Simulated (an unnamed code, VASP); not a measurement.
**SnS: VASP beside the unnamed code**

Wanted: the spread between two codes on one cell, functional and k mesh.

Program: the unnamed code. Level of theory: plane waves, with VASP 6.6.1 beside it; relaxation of cell and atoms at PBE. Results are calculated unless marked as measured.

**1. The structure**

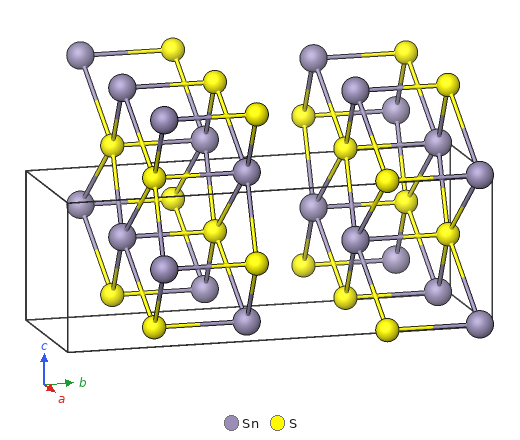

Start, viewed slightly off an axis; tin purple, sulfur yellow. 2×1×2 cells are drawn. This picture shows the conventional cell, with its axes. Some periodic images of atoms are drawn too.

**2. VASP: relaxation of cell and atoms, PBE**

The relaxed volume is the usual yardstick between codes: its relative difference is about their pressure difference at one cell divided by the bulk modulus.

Lines of VASP's logs that name or quote its potential files are left out.

Input file INCAR:

```
SYSTEM = SnS
PREC = Accurate
ENCUT = 450
EDIFF = 1E-06
NELM = 100
ISMEAR = 0
SIGMA = 0.03
LREAL = .FALSE.
ALGO = Normal
GGA = PE
NBANDS = 26
LORBIT = 11
LWAVE = .FALSE.
LCHARG = .FALSE.
KPAR = 4
IBRION = 2
NSW = 50
ISIF = 3
EDIFFG = -0.004
```

Input file POSCAR:

```
SnS
1.0
    2.0654708773     -5.9565214846      0.0000000000
    2.0654708773      5.9565214846      0.0000000000
    0.0000000000      0.0000000000      4.1308241441
Sn S
2 2
Direct
    0.1282178400      0.8717821600      0.7500000000
    0.8717821600      0.1282178400      0.2500000000
    0.3461255000      0.6538745000      0.7500000000
    0.6538745000      0.3461255000      0.2500000000
```

Input file KPOINTS:

```
Automatic mesh
0
Gamma
6 6 6
0 0 0
```

PAW data sets: Sn_d and S (PBE family, release 64).

On the command line:

```sh
mpirun -np 4 vasp_std
```

Numbers of over 12 decimals in the logs are rounded to 6 here.

Log:

```text
[banner, memory and clock lines left out]
running    4 mpi-ranks, on    1 nodes
 distrk:  each k-point on    1 cores,    4 groups
 distr:  one band on    1 cores,    1 groups

 POSCAR found type information on POSCAR SnS
 POSCAR found :  2 types and       4 ions
 LDA part: xc-table for (Slater+PW92), standard interpolation
 POSCAR, INCAR and KPOINTS ok, starting setup
 FFT: planning ... GRIDC
 FFT: planning ... GRID_SOFT
 FFT: planning ... GRID
 WAVECAR not read
 entering main loop
       N       E                     dE             d eps       ncg     rms          rms(c)
DAV:   1     0.346676545626E+03    0.34668E+03   -0.18438E+04  2736   0.185E+03
DAV:   2     0.293336402408E+02   -0.31734E+03   -0.31084E+03  2816   0.457E+02
DAV:   3    -0.163036761303E+02   -0.45637E+02   -0.45023E+02  3400   0.158E+02
DAV:   4    -0.183536353152E+02   -0.20500E+01   -0.20416E+01  3172   0.353E+01
DAV:   5    -0.184135560546E+02   -0.59921E-01   -0.59838E-01  3590   0.637E+00    0.757E+00
DAV:   6    -0.176557627628E+02    0.75779E+00   -0.20983E+00  3596   0.797E+00    0.507E+00
DAV:   7    -0.176621349888E+02   -0.63722E-02   -0.39430E-01  3360   0.282E+00    0.267E+00
DAV:   8    -0.176637281696E+02   -0.15932E-02   -0.47058E-02  3536   0.157E+00    0.251E-01
DAV:   9    -0.176625108237E+02    0.12173E-02   -0.91573E-03  3618   0.631E-01    0.115E-01
DAV:  10    -0.176627555171E+02   -0.24469E-03   -0.90614E-04  2970   0.162E-01    0.608E-02
DAV:  11    -0.176628093614E+02   -0.53844E-04   -0.13397E-04  3600   0.780E-02    0.211E-02
DAV:  12    -0.176628076849E+02    0.16765E-05   -0.19349E-05  3108   0.241E-02    0.697E-03
DAV:  13    -0.176628079397E+02   -0.25483E-06   -0.41979E-06  2580   0.149E-02
   1 F= -.17662808E+02 E0= -.17662808E+02  d E =-.176628E+02
[... from here on, the cycles between the ionic steps are left out ...]
   2 F= -.17664597E+02 E0= -.17664597E+02  d E =-.178934E-02
   3 F= -.17664601E+02 E0= -.17664601E+02  d E =-.179334E-02
   4 F= -.17664888E+02 E0= -.17664888E+02  d E =-.286720E-03
   5 F= -.17664890E+02 E0= -.17664890E+02  d E =-.288298E-03
   6 F= -.17665132E+02 E0= -.17665132E+02  d E =-.242448E-03
   7 F= -.17665616E+02 E0= -.17665616E+02  d E =-.726682E-03
   8 F= -.17665558E+02 E0= -.17665558E+02  d E =-.668311E-03
   9 F= -.17665742E+02 E0= -.17665742E+02  d E =-.852680E-03
  10 F= -.17665746E+02 E0= -.17665746E+02  d E =-.363666E-05
  11 F= -.17665805E+02 E0= -.17665805E+02  d E =-.622611E-04
  12 F= -.17665843E+02 E0= -.17665843E+02  d E =-.388585E-04
  13 F= -.17665847E+02 E0= -.17665847E+02  d E =-.424951E-04
  14 F= -.17665815E+02 E0= -.17665815E+02  d E =-.109092E-04
 curvature:  -0.73 expect dE=-0.386E-05 dE for cont linesearch -0.227E-06
 ZBRENT: interpolating
 opt :   1.1894  next Energy=   -17.665816 (dE=-0.111E-04)
 bond charge predicted
       N       E                     dE             d eps       ncg     rms          rms(c)
DAV:   1    -0.176658155918E+02   -0.19630E-06   -0.43728E-05  2798   0.387E-02    0.361E-03
DAV:   2    -0.176658155856E+02    0.62337E-08   -0.23126E-06  1872   0.145E-02
  15 F= -.17665816E+02 E0= -.17665816E+02  d E =-.110660E-04
 curvature:  -0.60 expect dE=-0.206E-05 dE for cont linesearch -0.114E-07
 trial: gam= 0.19364 g(F)=  0.203E-06 g(S)=  0.325E-05 ort = 0.702E-06 (trialstep = 0.187E+01)
 search vector abs. value=  0.469E-05
 reached required accuracy - stopping structural energy minimisation
```

From OUTCAR (step 2):

```text
ion  position               nearest neighbor table
   1  0.128  0.872  0.750-   3 2.60   4 2.94   4 2.94   4 2.94   4 2.94   2 3.69   2 3.69
   2  0.872  0.128  0.250-   4 2.60   3 2.94   3 2.94   3 2.94   3 2.94   1 3.69   1 3.69
   3  0.346  0.654  0.750-   1 2.60   2 2.94   2 2.94   2 2.94   2 2.94
   4  0.654  0.346  0.250-   2 2.60   1 2.94   1 2.94   1 2.94   1 2.94

  LATTYP: Found a base centered orthorhombic cell.
 ALAT       =     4.1309417546
 B/A-ratio  =     2.8838564368
 C/A-ratio  =     0.9999715294

 Subroutine GETGRP returns: Found  8 space group operations
 (whereof  4 operations were pure point group operations)

The static configuration has the point symmetry C_2h.
 The point group associated with its full space group is D_2h.

 Found     52 irreducible k-points:

   k-points           NKPTS =     52   k-points in BZ     NKDIM =     52   number of bands    NBANDS=     26

   dimension x,y,z NGX =    48 NGY =   48 NGZ =   30
   dimension x,y,z NGXF=    96 NGYF=   96 NGZF=   60

   ENCUT  =  450.0 eV  33.07 Ry    5.75 a.u.  10.90 10.90  7.14*2*pi/ulx,y,z

   NELECT =      40.0000    total number of electrons

 k-points in reciprocal lattice and weights: Automatic mesh
   0.00000000  0.00000000  0.00000000       0.005
   0.16666667  0.00000000  0.00000000       0.019
   0.33333333  0.00000000  0.00000000       0.019
   0.50000000  0.00000000  0.00000000       0.009
   0.16666667  0.16666667  0.00000000       0.009
   0.33333333  0.16666667  0.00000000       0.019
   0.50000000  0.16666667  0.00000000       0.019
  -0.33333333  0.16666667  0.00000000       0.019
  -0.16666667  0.16666667  0.00000000       0.009
[...]
-0.33333333  0.33333333  0.50000000       0.009
   0.50000000  0.50000000  0.50000000       0.005

 average (electrostatic) potential at core
       1-101.1283       2-101.1283       3 -85.4747       4 -85.4747

 E-fermi :   6.0362

 k-point     1 :       0.0000    0.0000    0.0000
  band No.  band energies     occupation
    ...
     16       2.2439      2.00000
     17       2.4977      2.00000
     18       3.4983      2.00000
     19       3.8470      2.00000
     20       5.2246      2.00000
     21       9.5127      0.00000
     22       9.9746      0.00000
     23      10.0007      0.00000
     24      10.8031      0.00000
     25      10.8959      0.00000
    ...

 k-point     2 :       0.1667    0.0000    0.0000
  band No.  band energies     occupation
    ...
     16       2.4684      2.00000
     17       2.9000      2.00000
     18       3.9473      2.00000
     19       4.2954      2.00000
     20       5.1637      2.00000
     21       8.3278      0.00000
     22       9.6225      0.00000
     23       9.8431      0.00000
     24      10.2081      0.00000
     25      10.2663      0.00000
    ...

 k-point     3 :       0.3333    0.0000    0.0000
  band No.  band energies     occupation
    ...
     16       3.0785      2.00000
     17       3.4868      2.00000
     18       4.0947      2.00000
     19       4.9466      2.00000
     20       5.3687      2.00000
     21       7.1320      0.00000
     22       8.1181      0.00000
     23       8.5387      0.00000
     24       9.0254      0.00000
     25       9.4728      0.00000
    ...

  Total        0.0072658     -0.0093294     -0.0113793      0.0000000     -0.0000000      0.0000000
  in kB        0.1158114     -0.1487029     -0.1813759      0.0000000     -0.0000000      0.0000000
  external PRESSURE =      -0.0714225 kB  Pullay stress =       0.0000000 kB

  energy-cutoff  :      450.00
  volume of cell :      100.52
      direct lattice vectors                 reciprocal lattice vectors
     2.058095129 -5.926233959  0.000000000     0.242943095 -0.084370614 -0.000000000
     2.058095129  5.926233959 -0.000000000     0.242943095  0.084370614  0.000000000
     0.000000000 -0.000000000  4.120698801     0.000000000  0.000000000  0.242677286

 POSITION                                       TOTAL-FORCE (eV/Angst)
 -----------------------------------------------------------------------------------
      2.05810      4.39778      3.09052         0.000000      0.001036     -0.000000
      2.05810     -4.39778      1.03017         0.000000     -0.001036      0.000000
      2.05810      1.79726      3.09052         0.000000      0.001017     -0.000000
      2.05810     -1.79726      1.03017         0.000000     -0.001017      0.000000
 -----------------------------------------------------------------------------------
    total drift:                                0.000000      0.000000      0.000000

  FREE ENERGIE OF THE ION-ELECTRON SYSTEM (eV)
  ---------------------------------------------------
  free  energy   TOTEN  =       -17.6658155856 eV

  energy  without entropy=      -17.6658155856  energy(sigma->0) =      -17.66581559

 reached required accuracy - stopping structural energy minimisation

 total charge
# of ion       s       p       d       tot
------------------------------------------
    1        1.365   0.680  10.000  12.045
    2        1.365   0.680  10.000  12.045
    3        1.354   2.332   0.000   3.686
    4        1.354   2.332   0.000   3.686
--------------------------------------------------
tot          5.437   6.025  20.000  31.462

[... 3 further parts left out ...]
```

CONTCAR:

```
SnS
   1.00000000000000
     2.0580951294137710   -5.9262339586015953    0.0000000000000000
     2.0580951294137710    5.9262339586015953   -0.0000000000000000
     0.0000000000000000   -0.0000000000000000    4.1206988006379337
  Sn              S
     2     2
Direct
     0.1289565227955674    0.8710434772044326    0.7500000000000000
     0.8710434772044326    0.1289565227955674    0.2500000000000000
     0.3483643429372166    0.6516356570627833    0.7500000000000000
     0.6516356570627833    0.3483643429372166    0.2500000000000000
```

**3. The unnamed code: relaxation of cell and atoms, PBE**

The unnamed code runs on its default PAW (the set named soft_2) files.

The same cell, functional, mesh and smearing now go to the unnamed code, which takes its cutoff from its data sets.

Input file input.yaml:

```yaml
crystal:
  lattice:
    - [2.0654708773, -5.9565214846, 0.0]
    - [2.0654708773, 5.9565214846, 0.0]
    - [0.0, 0.0, 4.1308241441]
  atoms:
    - { symbol: Sn, position: [0.12821784, 0.87178216, 0.75] }
    - { symbol: Sn, position: [0.87178216, 0.12821784, 0.25] }
    - { symbol: S, position: [0.3461255, 0.6538745, 0.75] }
    - { symbol: S, position: [0.6538745, 0.3461255, 0.25] }
hamiltonian:
  xc: pbe
  pseudopotentials: { kind: paw }
kpoints:
  mp_grid: { grid: [6, 6, 6] }
scf:
  occupations: { method: gaussian, width: 0.03 }
relax:
  f_tol: 0.01
  max_steps: 60
  cell: { stress_tol: 0.05 }
output:
  forces: true
  stress: true
  write_density: true
  write_potential: true
  elf: true
  volumetric_format: npy
```

On the command line:

```sh
dft run input.yaml --threads 4 --pin off --max-ram 9216MiB --backend cpu --events-out ev --progress --plain --runs-dir out
```

Log:

```text
Engine: dft, aarch64-unknown-linux-gnu
Pseudopotentials: kind: paw
Pseudopotential: Sn, paw, valence charge 14, recommended cutoff 420 eV (normal), Sn.paw
Pseudopotential: S, paw, valence charge 6, recommended cutoff 420 eV (normal), S.paw
Functional definition: PBE
  parameter kappa = 0.804
  parameter beta = 0.066725
  exchange = pbe_x(kappa = kappa, mu = beta*pi^2/3)
  correlation = pbe_c(beta = beta)
Crystal: 4 atoms, lattice volume = 101.643 Å³
Basis set: ecut = 420 eV, 1961 PW (Γ), exchange–correlation on 90×90×60 points (8 copies of the dense FFT grid, shifted against one another)
Bands: 24, of which v1, the nominal top of the filled ones, is band 20 counted from 1 (19 counted from 0)
Symmetry: 8 space group operations
Space group: Cmcm (ITA 63), of the structure as read, at distance tolerance 4.7e-5 Å
k-points: 52 of 216
Non-local potential: Sn, projectors of the file, l = 0: 2, l = 1: 2, l = 2: 2, l = 3: 2
Non-local potential: S, projectors of the file, l = 0: 2, l = 1: 2, l = 2: 2
PAW form: soft (Blöchl's): semilocal exchange-correlation on the pseudo side does not see the compensation charge
PAW one-centre angular grid: Sn, 590 points (default); XC on 64 Gauss nodes
PAW one-centre angular grid: S, 110 points (default); XC on 64 Gauss nodes
Initial density: superposition of atomic densities (neutral atoms: chi_scale 0, normalization atom), corrected by the library's trained network
Initial wavefunctions: pseudopotential atomic-orbital guess
Functional: x = pbe(κ = 0.804, μ = 0.219515), c = pbe(β = 0.066725)
SCF iter   1: F=—  HF=-13854.305001 eV  |F-HF|=—  |Δ(HF+E_count)|=         —  Δρ=1.26e-3  dr2=1.83e-3  ethr=1.77e-3  ⟨swp⟩=6.7  Hψ=6155  notcnv=0
preconditioner: auto → Resta (q_TF=auto, 2.336 Å⁻¹)  ε∞=3.1  [insulator: Δε(μ)=0.514 eV  Ē_g=16.106 eV  σ=0.030 eV  W_gap=1.00  n_scr=26 (ndim 8)  ℏωp=23.3 eV  f_vac=0.000  D(μ)=0.00/eV (n_scr^D=0)  ε∞_Penn≈3.1]
SCF iter   2: F=—  HF=-13854.303866 eV  |F-HF|=—  |Δ(HF+E_count)|=   1.14e-3  Δρ=6.53e-4  dr2=2.93e-4  ethr=4.58e-6  ⟨swp⟩=2.0  Hψ=2762  notcnv=0
SCF iter   3: F=—  HF=-13854.304053 eV  |F-HF|=—  |Δ(HF+E_count)|=   1.87e-4  Δρ=3.06e-4  dr2=6.12e-5  ethr=7.33e-7  ⟨swp⟩=2.0  Hψ=2253  notcnv=0
SCF iter   4: F=—  HF=-13854.304077 eV  |F-HF|=—  |Δ(HF+E_count)|=   2.38e-5  Δρ=6.46e-5  dr2=4.48e-6  ethr=1.53e-7  ⟨swp⟩=2.0  Hψ=1730  notcnv=0
SCF iter   5: F=—  HF=-13854.304080 eV  |F-HF|=—  |Δ(HF+E_count)|=   3.90e-6  Δρ=1.59e-5  dr2=3.25e-7  ethr=1.12e-8  ⟨swp⟩=2.2  Hψ=1772  notcnv=0
SCF iter   6: F=-13854.304081 eV  HF=-13854.304081 eV  |F-HF|=7.79e-10  |Δ(HF+E_count)|=   1.15e-7  Δρ=4.42e-6  dr2=1.97e-8  ethr=2.50e-10  ⟨swp⟩=9.2  Hψ=8451  notcnv=0
SCF 1 converged in 6 iterations: F = -13854.304081 eV  dr2 = 1.97e-8
  greatest PAW one-centre occupation: 0.992 electrons in one spin orbital (limit 2), on the Sn atom at site 1 (counted from 0), in its partial waves of l = 2
relax step   1: F+E_penalty+E_count = -13854.30408055 eV  Δ(F+E_penalty+E_count) = +0.000e0 eV  max|allowed force component| = 4.924e-2 eV/Å  Δτ_max = 0.0000 Å  P = -0.408 GPa  Ω = 101.643 Å³  (6 SCF iters, dr2 threshold 1.00e-7 eV, accepted)
[...]
relax step   2: F+E_penalty+E_count = -13854.29936781 eV  Δ(F+E_penalty+E_count) = +4.713e-3 eV  max|allowed force component| = 1.333e-1 eV/Å  Δτ_max = 0.0549 Å  P = +0.601 GPa  Ω = 100.287 Å³  energy of the carried Pulay correction = +2.283e-4 eV  (5 SCF iters, dr2 threshold 4.00e-7 eV, rejected (line search))
[...]
relax step   3: F+E_penalty+E_count = -13854.30694532 eV  Δ(F+E_penalty+E_count) = -2.865e-3 eV  max|allowed force component| = 1.520e-2 eV/Å  Δτ_max = 0.0238 Å  P = +0.021 GPa  Ω = 100.695 Å³  energy of the carried Pulay correction = +1.594e-4 eV  (9 SCF iters, accepted)
[...]
relax step   4: F+E_penalty+E_count = -13854.30695405 eV  Δ(F+E_penalty+E_count) = -8.727e-6 eV  max|allowed force component| = 6.257e-3 eV/Å  Δτ_max = 0.0028 Å  P = -0.045 GPa  Ω = 100.717 Å³  energy of the carried Pulay correction = +1.556e-4 eV  (4 SCF iters, dr2 threshold 1.44e-8 eV, accepted)
[...]
relax step   5: F+E_penalty+E_count = -13854.30679171 eV  Δ(F+E_penalty+E_count) = +1.623e-4 eV  max|allowed force component| = 6.196e-3 eV/Å  Δτ_max = 0.0000 Å  P = -0.045 GPa  Ω = 100.717 Å³  stress off target by 4.75e-2 GPa  SCF on the basis re-selected at this cell (its energy is not comparable with the rows above)  (5 SCF iters)
basis re-selected at this cell: Δ(F+E_penalty+E_count) = +1.623e-4 eV, ΔP = +0.000 GPa vs the last step (what re-selecting the basis moved, of the pressure what is left beyond the Pulay correction that the steps carried, after the strain that the cell walked since its last selection, with what the two solves' SCF thresholds leave and, on support functions, any second-order correction that the steps lacked; it is no m [...]
SCF converged after 5 iterations
Free energy (F): -13854.306792 eV
Harris-Foulkes:  -13854.306792 eV  (|F-HF|=1.09e-11)
Internal energy: -13854.306792 eV  (E = F + TS)
E sigma→0 (E₀):  -13854.306792 eV
Fermi energy:    8.028409 eV
--- Per-component energies (eV) ---
  E_band       = -221.121997
  E_kinetic    = 582.126222
  E_local      = -2230.756537  (includes V_loc(G=0)·N_el)
  E_nonlocal   = -8.496795
  E_hartree    = 1256.675227
  E_xc         = -960.055616
  E_vxc        = -367.059277  (∫ρ·V_xc dr)
  E_paw        = -9467.025252  (= ΣΔE_a)
  E_vpaw       = -710.286131  (= ΣTr[D̂ρ^β])
  E_aug_tail   = 0.000002  (compensation charges beyond the density's cutoff)
  E_ewald      = -3026.774043
  E_smearing   = -0.000000  (= −TS)
  E_closure    = -0.000000  (closes the sum)
  Σ components = -13854.306792   (vs F -13854.306792, Δ=0.00e0)
--- Forces (eV/Å), atoms counted from 1 ---
  atom   1  Sn     0.00000000     0.00057330     0.00000000
  atom   2  Sn     0.00000000    -0.00057330     0.00000000
  atom   3  S      0.00000000     0.00619637     0.00000000
  atom   4  S      0.00000000    -0.00619637     0.00000000
  max |Σ_I F_I| component: 8.67e-19 eV/Å
--- Stress (GPa, compression-positive) ---
       -0.046868       0.000000       0.000000
        0.000000      -0.039494       0.000000
        0.000000       0.000000      -0.047478
  P = ⅓ Tr σ = -0.0446 GPa (-0.446 kbar)
--- Band table (eV; the first three rows and the last of 52) ---
  k-point 0: bands = [... 16 lower, 4.4729, 5.4736, 5.8216, 7.1923, 11.4784, 11.9396, 11.9647, 12.7690]
  k-point 1: bands = [... 16 lower, 4.6727, 5.6245, 6.2574, 7.0215, 11.1324, 11.1355, 11.4604, 12.2754]
  k-point 2: bands = [... 16 lower, 5.2099, 5.9147, 6.8849, 7.0611, 9.7295, 9.9138, 9.9773, 10.8702]
  k-point 51: bands = [... 16 lower, 5.7565, 5.7565, 6.8741, 6.8741, 9.5814, 9.5814, 10.1972, 10.1972]
--- Relaxed structure (4 steps of the walk, 3 accepted, 1 SCFs on fresh bases) ---
  F+E_penalty+E_count = -13854.30679171 eV   max|allowed force component| = 6.196e-3 eV/Å   (the final SCF, on the basis selected at the relaxed cell)
  cell:  # Å, volume = 100.7170 Å³
    - [2.059383, -5.931688, 0.0]
    - [2.059383, 5.931688, 0.0]
    - [0.0, 0.0, 4.122470]
  atoms:
    - { symbol: Sn, position: [0.129122, 0.870878, 0.750000] }
    - { symbol: Sn, position: [0.870878, 0.129122, 0.250000] }
    - { symbol: S, position: [0.348355, 0.651645, 0.750000] }
    - { symbol: S, position: [0.651645, 0.348355, 0.250000] }
```

Run time: 13 s. Hardware: 4 threads of Arm Neoverse V1, shared host; peak memory 0.49 GiB; 50 s of CPU time.

**4. Side by side**

Known differences besides the PAW data sets themselves: both relaxations stop at a tolerance, which leaves soft axes loose, and VASP keeps its plane-wave basis; the cutoff is 420 eV in the unnamed code and 450 eV in VASP; VASP leaves aspherical gradient terms in its spheres out (LASPH is not set), the unnamed code keeps them; the unnamed code adds a Pulay correction to the stress that steers its cell, VASP none. Total energies have different zeros and are not compared.

Both answers:

```tsv
quantity	unnamed code	VASP	difference
volume (Å³)	100.72	100.52	+0.20 %
edge a after relaxation, in the typed setting (Å)	6.279	6.273	+0.09 %
edge c after relaxation, in the typed setting (Å)	4.122	4.121	+0.04 %
```

The walks stopped with -0.04 GPa left in the unnamed code and -0.01 GPa in VASP; each walk ends within a tolerance, so the volume difference is uncertain by about these residues over the bulk modulus, most in soft cells.

**5. Summary of results**

| Item | Value |
| --- | --- |
| difference in volume (relaxation of cell and atoms, PBE) | 0.20 % |

**Reading.** The difference in volume is 0.20 % (relaxation of cell and atoms, PBE), within the 1.2 % picked in this series as the mark of a large difference, as far as the stopping tolerances let one tell. How closely two codes agree says nothing of how well the functional describes the real material.

[Lines on the potential files, build, host, timing and source positions are cut from VASP's logs without a mark.]

[Logs are printed without paths, hosts, clocks, repeated set-up lines and the standing remarks that a program may print on its own settings, such as how far it seeks lower states.]

[Hosts, paths, dates, database ids (printed as entryN), source tags and the programs' standing remarks are cut or masked in the printed files.]
